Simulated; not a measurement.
Elastic-constant calculation, with input and output: Ba

The run: elastic-constant calculation of Ba (Fm-3m, 1 atom in the cell). Method and program: DFT, r2SCAN, PAW with the program's default frozen-core files, scalar-relativistic; elastic constants from stresses of strained cells, no spin polarisation.

The structure derives from a Materials Project entry. It belongs to a series of runs on one base structure; here: under 4 GPa. Figures and captions count atoms from 1; the log counts them from 0 in places.

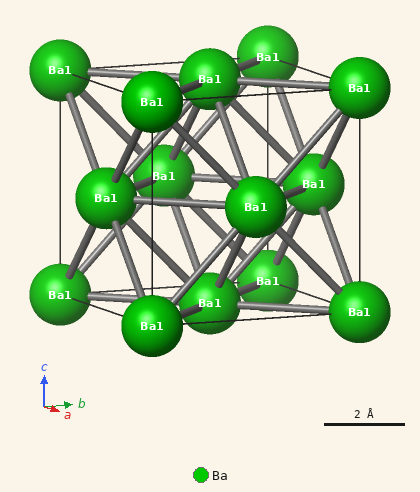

Fig. 1: The input geometry (ball-and-stick view of the cell 4 times as large as that of the calculation, set on its symmetry axes, seen slightly off an axis; atoms are numbered from 1 in the order of the input).

Input:
```yaml
crystal:
  lattice:
    - [0.0, 2.85207413531, 2.85207413531]
    - [2.85207413531, 0.0, 2.85207413531]
    - [2.85207413531, 2.85207413531, 0.0]
  atoms:
    - { symbol: Ba, position: [0.0, 0.0, 0.0] }
kpoints:
  mp_grid: { grid: [16, 16, 16] }
scf:
  occupations: { method: fermi_dirac, width: 0.1 }
hamiltonian:
  xc: r2scan
  pseudopotentials: { kind: paw }
elastic:
  mode: relaxed_ion
  stencil: two_point
  amplitude: 0.005
```

Hardware: 1 thread of Arm Neoverse V2, 24 GiB of memory available, shared host.

Command:
```bash
dft run input.yaml --threads 1 --pin off --max-ram 3072MiB --backend cpu --events-out ev --progress --plain --runs-dir out
```

The program's output:
```
Engine: dft, aarch64-unknown-linux-gnu
Pseudopotentials: kind: paw
Pseudopotential: Ba, paw, valence charge 10, recommended cutoff 500 eV (meta_gga), Ba.paw
Functional definition: r2SCAN
  parameter k0 = 0.174
  parameter k1 = 0.065
  parameter a1 = 4.9479
  exchange = r2scan_x(k0 = k0, k1 = k1, a1 = a1)
  correlation = r2scan_c
Crystal: 1 atoms, lattice volume = 46.399 Å³
Basis set: ecut = 500 eV, 1243 PW (Γ), exchange–correlation on 120×120×120 points (64 copies of the dense FFT grid, shifted against one another)
Bands: 9, of which v1, the nominal top of the filled ones, is band 5 counted from 1 (4 counted from 0)
Symmetry: 48 space group operations
Space group: Fm-3m (ITA 225), of the structure as read, at distance tolerance 3.6e-5 Å
k-points: 145 of 4096
Non-local potential: Ba, projectors of the file, l = 0: 3, l = 1: 2, l = 2: 2, l = 3: 2
PAW form: soft (Blöchl's): semilocal exchange-correlation on the pseudo side does not see the compensation charge
PAW frozen core: Ba, regenerated for the run's functional (the file was generated under x = pbe(κ = 0.804, μ = 0.2195149727645171), c = pbe(β = 0.06672455060314922))
PAW one-centre angular grid: Ba, 302 points (default); XC on 160 Gauss nodes
Initial density: superposition of atomic densities (neutral atoms: chi_scale 0, normalization atom), corrected by the library's trained network
Initial wavefunctions: pseudopotential atomic-orbital guess
Functional: x = r2scan, c = r2scan; τ floored in thin density (d = 2e-4 eV/Å³)
SCF iter   1: F=—  HF=-5964.142496 eV  |F-HF|=—  |Δ(HF+E_count)|=         —  Δρ=3.57e-3  dr2=8.90e-3  dr2_τ=2.23e-3  ethr=1.77e-3  ⟨swp⟩=7.0  Hψ=12310  notcnv=0
preconditioner: auto → none  [metal: Δε(μ)=0.004 eV  Ē_g=13.474 eV  σ=0.100 eV  W_gap=0.01  n_scr=8 (ndim 8)  ℏωp=15.4 eV  f_vac=0.000  D(μ)=1.40/eV (n_scr^D=14)  sad-step TF]
SCF iter   2: F=—  HF=-5964.234341 eV  |F-HF|=—  |Δ(HF+E_count)|=   9.18e-2  Δρ=2.56e-3  dr2=5.64e-3  dr2_τ=1.25e-4  ethr=8.90e-5  ⟨swp⟩=2.0  Hψ=3773  notcnv=0
SCF iter   3: F=—  HF=-5964.233146 eV  |F-HF|=—  |Δ(HF+E_count)|=   1.20e-3  Δρ=4.18e-4  dr2=7.69e-5  dr2_τ=2.94e-5  ethr=5.64e-5  ⟨swp⟩=2.1  Hψ=2470  notcnv=0
SCF iter   4: F=—  HF=-5964.233200 eV  |F-HF|=—  |Δ(HF+E_count)|=   5.40e-5  Δρ=1.77e-4  dr2=1.75e-5  dr2_τ=7.56e-7  ethr=7.69e-7  ⟨swp⟩=2.2  Hψ=2082  notcnv=0
SCF iter   5: F=—  HF=-5964.233207 eV  |F-HF|=—  |Δ(HF+E_count)|=   7.49e-6  Δρ=7.76e-5  dr2=5.10e-6  dr2_τ=2.36e-8  ethr=1.75e-7  ⟨swp⟩=3.0  Hψ=2002  notcnv=0
SCF iter   6: F=—  HF=-5964.233208 eV  |F-HF|=—  |Δ(HF+E_count)|=   1.33e-6  Δρ=2.32e-5  dr2=4.84e-7  dr2_τ=1.89e-9  ethr=5.10e-8  ⟨swp⟩=1.8  Hψ=1444  notcnv=0
SCF iter   7: F=—  HF=-5964.233208 eV  |F-HF|=—  |Δ(HF+E_count)|=   5.83e-8  Δρ=3.16e-6  dr2=9.28e-9  dr2_τ=2.72e-11  ethr=4.84e-9  ⟨swp⟩=1.9  Hψ=1461  notcnv=0
SCF iter   8: F=—  HF=-5964.233208 eV  |F-HF|=—  |Δ(HF+E_count)|=   2.39e-9  Δρ=5.56e-7  dr2=2.70e-10  dr2_τ=9.41e-13  ethr=9.28e-11  ⟨swp⟩=2.8  Hψ=1895  notcnv=0
SCF iter   9: F=—  HF=-5964.233208 eV  |F-HF|=—  |Δ(HF+E_count)|=  1.40e-10  Δρ=1.43e-7  dr2=1.54e-11  dr2_τ=1.33e-13  ethr=2.70e-12  ⟨swp⟩=2.0  Hψ=1926  notcnv=0
SCF iter  10: F=-5964.233208 eV  HF=-5964.233208 eV  |F-HF|=2.73e-12  |Δ(HF+E_count)|=  9.09e-13  Δρ=1.44e-8  dr2=8.95e-14  dr2_τ=2.79e-15  ethr=1.00e-12  ⟨swp⟩=3.1  Hψ=5619  notcnv=0
SCF 1 converged in 10 iterations: F = -5964.233208 eV  dr2 = 8.95e-14
  greatest PAW one-centre occupation: 0.953 electrons in one spin orbital (limit 2), on the Ba atom at site 0 (counted from 0), in its partial waves of l = 0
Initial density: handed on by an earlier stage of this run
Initial wavefunctions: those handed on with the density
iter 1 solved again at ethr=1.00e-12 eV; its pass at ethr=3.10e-3 eV (dr2=1.02e-13 eV) is discarded
SCF iter   1: F=—  HF=-5964.233208 eV  |F-HF|=—  |Δ(HF+E_count)|=         —  Δρ=1.44e-8  dr2=8.97e-14  dr2_τ=2.78e-15  ethr=1.00e-12  ⟨swp⟩=1.0  Hψ=11876  notcnv=0
preconditioner: auto → none  [metal: Δε(μ)=0.016 eV  Ē_g=13.516 eV  σ=0.100 eV  W_gap=0.04  n_scr=8 (ndim 8)  ℏωp=15.4 eV  f_vac=0.000  D(μ)=1.43/eV (n_scr^D=14)]
SCF iter   2: F=-5964.233208 eV  HF=-5964.233208 eV  |F-HF|=1.82e-12  |Δ(HF+E_count)|=  9.09e-13  Δρ=7.32e-9  dr2=2.11e-14  dr2_τ=6.39e-16  ethr=1.00e-12  ⟨swp⟩=4.5  Hψ=4255  notcnv=0
SCF 2 converged in 2 iterations: F = -5964.233208 eV  dr2 = 2.11e-14
Crystal: 1 atoms, lattice volume = 46.167 Å³
Basis set: ecut = 500 eV, 1227 PW (Γ), exchange–correlation on 120×120×120 points (64 copies of the dense FFT grid, shifted against one another)
Symmetry: 16 space group operations
k-points: 349 of 4096
iter 1 solved again at ethr=2.77e-7 eV; its pass at ethr=3.10e-3 eV (dr2=2.77e-5 eV) is discarded
SCF iter   1: F=—  HF=-5964.226841 eV  |F-HF|=—  |Δ(HF+E_count)|=         —  Δρ=2.27e-4  dr2=2.53e-5  dr2_τ=4.02e-5  ethr=2.77e-7  ⟨swp⟩=3.1  Hψ=32808  notcnv=0
preconditioner: auto → none  [metal: Δε(μ)=0.009 eV  Ē_g=13.515 eV  σ=0.100 eV  W_gap=0.02  n_scr=8 (ndim 8)  ℏωp=15.5 eV  f_vac=0.000  D(μ)=1.42/eV (n_scr^D=14)]
SCF iter   2: F=—  HF=-5964.227361 eV  |F-HF|=—  |Δ(HF+E_count)|=   5.20e-4  Δρ=7.81e-5  dr2=3.96e-6  dr2_τ=1.78e-7  ethr=2.53e-7  ⟨swp⟩=2.0  Hψ=5108  notcnv=0
SCF iter   3: F=—  HF=-5964.227363 eV  |F-HF|=—  |Δ(HF+E_count)|=   1.90e-6  Δρ=4.47e-5  dr2=1.25e-6  dr2_τ=1.04e-8  ethr=3.96e-8  ⟨swp⟩=1.8  Hψ=3724  notcnv=0
SCF iter   4: F=—  HF=-5964.227365 eV  |F-HF|=—  |Δ(HF+E_count)|=   1.42e-6  Δρ=6.72e-6  dr2=2.81e-8  dr2_τ=3.08e-10  ethr=1.25e-8  ⟨swp⟩=2.1  Hψ=4648  notcnv=0
SCF iter   5: F=—  HF=-5964.227365 eV  |F-HF|=—  |Δ(HF+E_count)|=   2.29e-8  Δρ=1.77e-6  dr2=2.04e-9  dr2_τ=3.78e-11  ethr=2.81e-10  ⟨swp⟩=3.0  Hψ=5164  notcnv=0
SCF iter   6: F=—  HF=-5964.227365 eV  |F-HF|=—  |Δ(HF+E_count)|=   1.71e-9  Δρ=5.67e-7  dr2=2.66e-10  dr2_τ=1.03e-12  ethr=2.04e-11  ⟨swp⟩=3.0  Hψ=4781  notcnv=0
SCF iter   7: F=—  HF=-5964.227365 eV  |F-HF|=—  |Δ(HF+E_count)|=  1.40e-10  Δρ=1.89e-7  dr2=2.87e-11  dr2_τ=1.55e-13  ethr=2.66e-12  ⟨swp⟩=2.5  Hψ=4115  notcnv=0
SCF iter   8: F=—  HF=-5964.227365 eV  |F-HF|=—  |Δ(HF+E_count)|=  1.00e-11  Δρ=4.06e-8  dr2=1.25e-12  dr2_τ=1.02e-14  ethr=2.87e-13 (applied; sched 1.00e-12)  ⟨swp⟩=3.0  Hψ=4768  notcnv=0
SCF iter   9: F=-5964.227365 eV  HF=-5964.227365 eV  |F-HF|=2.73e-12  |Δ(HF+E_count)|=  1.82e-12  Δρ=1.18e-8  dr2=9.14e-14  dr2_τ=1.17e-15  ethr=1.00e-12  ⟨swp⟩=2.9  Hψ=11833  notcnv=0
SCF 3 converged in 9 iterations: F = -5964.227365 eV  dr2 = 9.14e-14
Crystal: 1 atoms, lattice volume = 46.631 Å³
iter 1 solved again at ethr=1.67e-10 eV; its pass at ethr=3.10e-3 eV (dr2=1.67e-8 eV) is discarded
SCF iter   1: F=—  HF=-5964.238945 eV  |F-HF|=—  |Δ(HF+E_count)|=         —  Δρ=5.83e-6  dr2=1.69e-8  dr2_τ=1.08e-8  ethr=1.67e-10  ⟨swp⟩=2.1  Hψ=31278  notcnv=0
preconditioner: auto → none  [metal: Δε(μ)=0.006 eV  Ē_g=13.506 eV  σ=0.100 eV  W_gap=0.01  n_scr=8 (ndim 8)  ℏωp=15.4 eV  f_vac=0.000  D(μ)=1.43/eV (n_scr^D=14)]
SCF iter   2: F=—  HF=-5964.238946 eV  |F-HF|=—  |Δ(HF+E_count)|=   3.03e-7  Δρ=2.56e-6  dr2=3.30e-9  dr2_τ=1.77e-10  ethr=1.67e-10  ⟨swp⟩=2.0  Hψ=5128  notcnv=0
SCF iter   3: F=—  HF=-5964.238946 eV  |F-HF|=—  |Δ(HF+E_count)|=   3.40e-9  Δρ=1.47e-6  dr2=1.17e-9  dr2_τ=2.97e-11  ethr=3.30e-11  ⟨swp⟩=2.0  Hψ=4213  notcnv=0
SCF iter   4: F=—  HF=-5964.238946 eV  |F-HF|=—  |Δ(HF+E_count)|=   1.45e-9  Δρ=1.15e-7  dr2=7.20e-12  dr2_τ=3.50e-13  ethr=1.17e-11  ⟨swp⟩=2.2  Hψ=4789  notcnv=0
SCF iter   5: F=—  HF=-5964.238946 eV  |F-HF|=—  |Δ(HF+E_count)|=  1.27e-11  Δρ=4.68e-8  dr2=1.16e-12  dr2_τ=1.52e-14  ethr=7.20e-14 (applied; sched 1.00e-12)  ⟨swp⟩=2.0  Hψ=4986  notcnv=0
SCF iter   6: F=—  HF=-5964.238946 eV  |F-HF|=—  |Δ(HF+E_count)|=  2.73e-12  Δρ=2.10e-8  dr2=2.34e-13  dr2_τ=3.14e-15  ethr=1.16e-14 (applied; sched 1.00e-12)  ⟨swp⟩=3.0  Hψ=5219  notcnv=0
SCF iter   7: F=-5964.238946 eV  HF=-5964.238946 eV  |F-HF|=5.46e-12  |Δ(HF+E_count)|=  5.46e-12  Δρ=8.44e-9  dr2=4.89e-14  dr2_τ=2.82e-16  ethr=1.00e-12  ⟨swp⟩=4.5  Hψ=10228  notcnv=0
SCF 4 converged in 7 iterations: F = -5964.238946 eV  dr2 = 4.89e-14
Basis set: ecut = 500 eV, 1231 PW (Γ), exchange–correlation on 120×120×120 points (64 copies of the dense FFT grid, shifted against one another)
Symmetry: 8 space group operations
k-points: 621 of 4096
iter 1 solved again at ethr=4.34e-8 eV; its pass at ethr=3.10e-3 eV (dr2=4.34e-6 eV) is discarded
SCF iter   1: F=—  HF=-5964.233015 eV  |F-HF|=—  |Δ(HF+E_count)|=         —  Δρ=1.22e-4  dr2=8.86e-6  dr2_τ=1.42e-5  ethr=4.34e-8  ⟨swp⟩=3.0  Hψ=57826  notcnv=0
eigensolver tolerance schedule calibrated: the retry pair's looser diagonalisation under-reported the residual by θ = 0.51 (0.11/decade); ethr = c·dr2/N_el runs at the constant in force after the calibration composes with the one it found (an armed cap, an earlier calibration), c = 9.1e-2
preconditioner: auto → none  [metal: Δε(μ)=0.002 eV  Ē_g=13.513 eV  σ=0.100 eV  W_gap=0.01  n_scr=8 (ndim 8)  ℏωp=15.4 eV  f_vac=0.000  D(μ)=1.43/eV (n_scr^D=14)]
SCF iter   2: F=—  HF=-5964.233156 eV  |F-HF|=—  |Δ(HF+E_count)|=   1.41e-4  Δρ=5.95e-5  dr2=3.16e-6  dr2_τ=9.47e-8  ethr=4.34e-8  ⟨swp⟩=2.0  Hψ=9158  notcnv=0
SCF iter   3: F=—  HF=-5964.233156 eV  |F-HF|=—  |Δ(HF+E_count)|=   2.89e-7  Δρ=4.13e-5  dr2=1.40e-6  dr2_τ=1.60e-8  ethr=2.86e-8  ⟨swp⟩=1.0  Hψ=5589  notcnv=0
SCF iter   4: F=—  HF=-5964.233157 eV  |F-HF|=—  |Δ(HF+E_count)|=   8.78e-7  Δρ=1.86e-5  dr2=1.47e-7  dr2_τ=4.14e-9  ethr=1.27e-8  ⟨swp⟩=2.8  Hψ=8712  notcnv=0
SCF iter   5: F=—  HF=-5964.233158 eV  |F-HF|=—  |Δ(HF+E_count)|=   2.44e-7  Δρ=1.38e-5  dr2=1.85e-7  dr2_τ=5.94e-10  ethr=1.33e-9  ⟨swp⟩=2.0  Hψ=9144  notcnv=0
SCF iter   6: F=—  HF=-5964.233158 eV  |F-HF|=—  |Δ(HF+E_count)|=   2.69e-8  Δρ=9.92e-6  dr2=9.69e-8  dr2_τ=3.49e-10  ethr=1.33e-9  ⟨swp⟩=1.0  Hψ=5589  notcnv=0
SCF iter   7: F=—  HF=-5964.233158 eV  |F-HF|=—  |Δ(HF+E_count)|=   2.05e-8  Δρ=4.94e-6  dr2=2.39e-8  dr2_τ=8.34e-11  ethr=8.78e-10  ⟨swp⟩=1.1  Hψ=5661  notcnv=0
SCF iter   8: F=—  HF=-5964.233158 eV  |F-HF|=—  |Δ(HF+E_count)|=   5.62e-9  Δρ=1.83e-6  dr2=3.23e-9  dr2_τ=1.31e-11  ethr=2.17e-10  ⟨swp⟩=2.0  Hψ=7750  notcnv=0
SCF iter   9: F=—  HF=-5964.233158 eV  |F-HF|=—  |Δ(HF+E_count)|=  8.47e-10  Δρ=5.29e-7  dr2=2.74e-10  dr2_τ=9.08e-13  ethr=2.93e-11  ⟨swp⟩=2.1  Hψ=8338  notcnv=0
SCF iter  10: F=—  HF=-5964.233158 eV  |F-HF|=—  |Δ(HF+E_count)|=  7.00e-11  Δρ=1.21e-8  dr2=1.24e-13  dr2_τ=2.35e-15  ethr=2.48e-12  ⟨swp⟩=2.7  Hψ=9008  notcnv=0
SCF iter  11: F=-5964.233158 eV  HF=-5964.233158 eV  |F-HF|=2.73e-12  |Δ(HF+E_count)|=  2.73e-12  Δρ=1.41e-9  dr2=1.14e-15  dr2_τ=1.50e-16  ethr=1.00e-12  ⟨swp⟩=4.2  Hψ=18217  notcnv=0
SCF 5 converged in 11 iterations: F = -5964.233158 eV  dr2 = 1.14e-15
iter 1 solved again at ethr=5.45e-11 eV; its pass at ethr=3.10e-3 eV (dr2=5.45e-9 eV) is discarded
SCF iter   1: F=—  HF=-5964.233158 eV  |F-HF|=—  |Δ(HF+E_count)|=         —  Δρ=2.90e-6  dr2=6.04e-9  dr2_τ=1.04e-9  ethr=5.45e-11  ⟨swp⟩=2.1  Hψ=55455  notcnv=0
preconditioner: auto → none  [metal: Δε(μ)=0.010 eV  Ē_g=13.514 eV  σ=0.100 eV  W_gap=0.03  n_scr=8 (ndim 8)  ℏωp=15.4 eV  f_vac=0.000  D(μ)=1.43/eV (n_scr^D=14)]
SCF iter   2: F=—  HF=-5964.233158 eV  |F-HF|=—  |Δ(HF+E_count)|=   2.05e-8  Δρ=6.15e-7  dr2=9.91e-11  dr2_τ=2.53e-11  ethr=5.45e-11  ⟨swp⟩=2.2  Hψ=8577  notcnv=0
SCF iter   3: F=—  HF=-5964.233158 eV  |F-HF|=—  |Δ(HF+E_count)|=  4.07e-10  Δρ=3.09e-7  dr2=3.32e-11  dr2_τ=3.15e-12  ethr=9.91e-13 (applied; sched 1.00e-12)  ⟨swp⟩=2.8  Hψ=8935  notcnv=0
SCF iter   4: F=—  HF=-5964.233158 eV  |F-HF|=—  |Δ(HF+E_count)|=  1.24e-10  Δρ=4.94e-8  dr2=1.59e-12  dr2_τ=4.84e-14  ethr=3.32e-13 (applied; sched 1.00e-12)  ⟨swp⟩=2.0  Hψ=8272  notcnv=0
SCF iter   5: F=—  HF=-5964.233158 eV  |F-HF|=—  |Δ(HF+E_count)|=  1.82e-12  Δρ=2.46e-8  dr2=4.39e-13  dr2_τ=2.29e-15  ethr=1.59e-14 (applied; sched 1.00e-12)  ⟨swp⟩=2.9  Hψ=9228  notcnv=0
SCF iter   6: F=-5964.233158 eV  HF=-5964.233158 eV  |F-HF|=6.37e-12  |Δ(HF+E_count)|=  7.28e-12  Δρ=1.01e-8  dr2=7.38e-14  dr2_τ=3.86e-16  ethr=1.00e-12  ⟨swp⟩=3.0  Hψ=21635  notcnv=0
SCF 6 converged in 6 iterations: F = -5964.233158 eV  dr2 = 7.38e-14
SCF converged after 2 iterations
Free energy (F): -5964.233208 eV
Harris-Foulkes:  -5964.233208 eV  (|F-HF|=1.82e-12)
Internal energy: -5964.185906 eV  (E = F + TS)
E sigma→0 (E₀):  -5964.209557 eV
Entropy (-TS):   -0.047302 eV (-47.302 meV/atom)
Fermi energy:    8.650023 eV
--- Per-component energies (eV) ---
  E_band       = -59.361942
  E_kinetic    = 169.085091
  E_local      = -295.977430  (includes V_loc(G=0)·N_el)
  E_nonlocal   = 56.517659
  E_hartree    = 92.993586
  E_xc         = -156.313057
  E_vxc        = -146.635586  (∫ρ·V_xc dr)
  E_paw        = -5251.857118  (= ΣΔE_a)
  E_vpaw       = -35.561062  (= ΣTr[D̂ρ^β])
  E_aug_tail   = -0.000001  (compensation charges beyond the density's cutoff)
  E_vtau       = 7.222215  (kinetic-family band-sum trace: ∫τ·v_τ [+ j·A + Jᵃ·Aᵃ] dr)
  E_ewald      = -578.705052
  E_core_change = 0.070416  (= ΣΔE_core)
  E_smearing   = -0.047302  (= −TS)
  E_closure    = 0.000000  (closes the sum)
  Σ components = -5964.233208   (vs F -5964.233208, Δ=0.00e0)
--- Forces (eV/Å), atoms counted from 1 ---
  atom   1  Ba     0.00000000    -0.00000000     0.00000000
  max |Σ_I F_I| component: 1.48e-31 eV/Å
--- Stress (GPa, compression-positive) ---
        3.998752      -0.000000      -0.000000
        0.000000       3.998752       0.000000
        0.000000      -0.000000       3.998752
  P = ⅓ Tr σ = 3.9988 GPa (39.988 kbar)
--- Band table (eV; the first three rows and the last of 145) ---
  k-point 0: bands = ["-20.8826", "-5.1338", "-5.1338", "-5.1338", "5.8432", "10.9289", "10.9289", "10.9289", "13.2058"]
  k-point 1: bands = ["-20.8768", "-5.1859", "-5.1395", "-5.1395", "5.9505", "10.7670", "10.9738", "10.9738", "13.0829"]
  k-point 2: bands = ["-20.8601", "-5.3308", "-5.1557", "-5.1557", "6.2517", "10.4243", "11.0833", "11.0833", "12.8447"]
  k-point 144: bands = ["-20.6730", "-5.9107", "-5.9107", "-5.5818", "8.3317", "9.7902", "9.7902", "11.5791", "15.2387"]
--- Elastic constants: 2 strain directions × 2 members + reference (group order 48) ---
  dense FFT box of the reference and of every strained cell: 30×30×30
  strains applied: 11, 23; error gains: componentwise 1.00 (the most a stress slope's error grows in a printed constant), spectral 1.73 (1 for all six strains in a standard setting)
  C = ∂σ_k/∂η_j (tension-positive GPa; Voigt order 11 22 33 23 13 12):
        14.720     13.809     13.809      0.000      0.000     -0.000
        13.809     14.720     13.809     -0.000     -0.000      0.000
        13.809     13.809     14.720     -0.000     -0.000      0.000
         0.000     -0.000     -0.000     12.047      0.000     -0.000
         0.000     -0.000     -0.000     -0.000     12.047      0.000
         0.000     -0.000     -0.000     -0.000      0.000     12.047
  reference stress σ⁰ (GPa):     -3.999     -3.999     -3.999      0.000     -0.000     -0.000
  C* (energy form; C + prestress term) asymmetry max|C*_kj − C*_jk| = 5.329e-15 GPa — a small one proves nothing (zero by symmetry where the batch's group is 432, −43m or m−3m); a large one is finite-difference/SCF noise where every solve meets its electron count
  moduli (Voigt/Reuss/Hill, GPa): K = 14.11/14.11/14.11   G = 7.41/1.08/4.24   E = 11.57   ν = 0.363
  mechanically stable: yes (min eigenvalue of sym C = 0.91 GPa)
  strain η (Voigt 11):  stress-route row diagonal C_11 = 14.72 GPa, energy-path curvature d²(F+E_count+ΔE)/dδ²/Ω₀ = 14.72 GPa
         δ    σ_11 (GPa)             F (eV)   n_scf  n_hpsi   n_pw
    -5.000e-3      -4.0728       -5964.2273648       9   84083   1227   relax 0 steps, max|allowed force component| 0.00e0 eV/Å
     5.000e-3      -3.9256       -5964.2389456       7   73023   1243   relax 0 steps, max|allowed force component| 0.00e0 eV/Å
  strain η (Voigt 23):  stress-route row diagonal C_44 = 12.05 GPa, energy-path curvature d²(F+E_count+ΔE)/dδ²/Ω₀ = 14.05 GPa
         δ    σ_23 (GPa)             F (eV)   n_scf  n_hpsi   n_pw
    -5.000e-3      -0.0602       -5964.2331576      11  157818   1231   relax 0 steps, max|allowed force component| 0.00e0 eV/Å
     5.000e-3       0.0602       -5964.2331576       6  124954   1231   relax 0 steps, max|allowed force component| 0.00e0 eV/Å
```

Results in brief:

| quantity | value |
| --- | --- |
| outcome | converged |
| space group (tolerance 0.01 Å) | Fm-3m (225) |
| electrons treated | 10 |
| free energy | −5964.2332 eV |
| Fermi energy | 8.650 eV |
| pressure | 4.00 GPa |
| largest force (length of the vector) | under 0.001 eV/Å |
| wall time | 2 min |
| peak memory | 0.74 GiB |
